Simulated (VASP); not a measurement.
# LiC6: free energy less that at the narrowest width against gaussian width σ, fitted and tested on a withheld row

System: LiC6, 1 Li and 6 C in the cell, space group P6/mmm. From the study “LiC6: convergence with the smearing and precision settings”.

Method: convergence of LDA results with the smearing; plane waves and PAW (VASP 6.6.1). The fastest converged run is PREC = Medium, at 5.2 s against 7.6 s; on a shared host such times are rough. LASPH acts on gradient terms inside the spheres, which LDA lacks, so this test can't show its weight.

One cell and one 7×7×7 mesh.

Computed values, one withheld:

```csv
Gaussian width σ (eV),free energy less that at the narrowest width (meV/atom)
0.01,0.00
0.05,-0.18
0.1,-0.73
0.2,?
0.5,-11.66
```

**Question.** What free energy less that at the narrowest width should the row at gaussian width σ = 0.2 eV hold? Fit a suitable law to the other rows.

**Law.** In a metal whose density of states N is smooth at the Fermi level, smearing lowers the free energy by N σ²/4; the slope and curvature of N add a term in σ⁴, so the fit is a parabola in s = σ². In symbols, F = c0 + c1 s + c2 s², with free energy less that at the narrowest width in meV/atom.

**Fit.** Least squares on 4 rows gives c0 = 0.007022, c1 = -74.8446 and c2 = 112.706.

```csv
Gaussian width σ (eV),s,computed,fit,computed − fit
0.01,1.000e-4,0.00,0.000,0.000
0.05,0.0025,-0.18,-0.179,-0.001
0.1,0.01,-0.73,-0.730,0.000
0.5,0.25,-11.66,-11.660,0.000
```

The linear term gives N = 0.3 states per eV and atom, an average over the width; on a finite mesh the narrowest widths see single levels, not a smooth N.

**Prediction.** At gaussian width σ = 0.2 eV, s = 0.04, so the law predicts -2.806 meV/atom. The computed value is -2.50 meV/atom, 0.306 above the prediction (10.9 % of it). The row lies between fitted rows, so this is an interpolation.

So the prediction fails: the law follows the fitted rows but not this one.

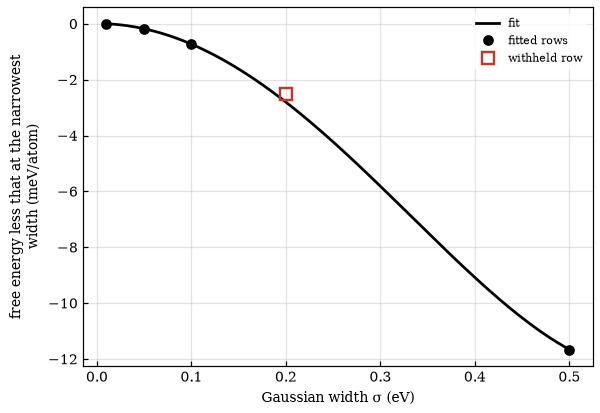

The rows, the fitted law and the withheld row.

Wall times in the study that this comes from, which may hold more runs than are used here (VASP, SCF, LDA, LiC6, 7 atoms, k-mesh 7×7×7, cutoff 650 eV): 11 runs, 8.4 to 14 s each, on 8 MPI ranks of AMD EPYC 7R43 (Zen 3), shared host.

[Lines on the potential files, build, host, timing and source positions are cut from VASP's logs without a mark.]

[Logs are printed without paths, hosts, clocks, repeated set-up lines and the standing remarks that a program may print on its own settings, such as how far it seeks lower states.]

[Hosts, paths, dates, database ids (printed as entryN), source tags and the programs' standing remarks are cut or masked in the printed files.]

[A measured line is paired with the nearest computed mode of its activity, which favours agreement.]

[In band tables of VASP the shares of atoms and orbitals are scaled to a sum of 1 inside the atoms' spheres.]
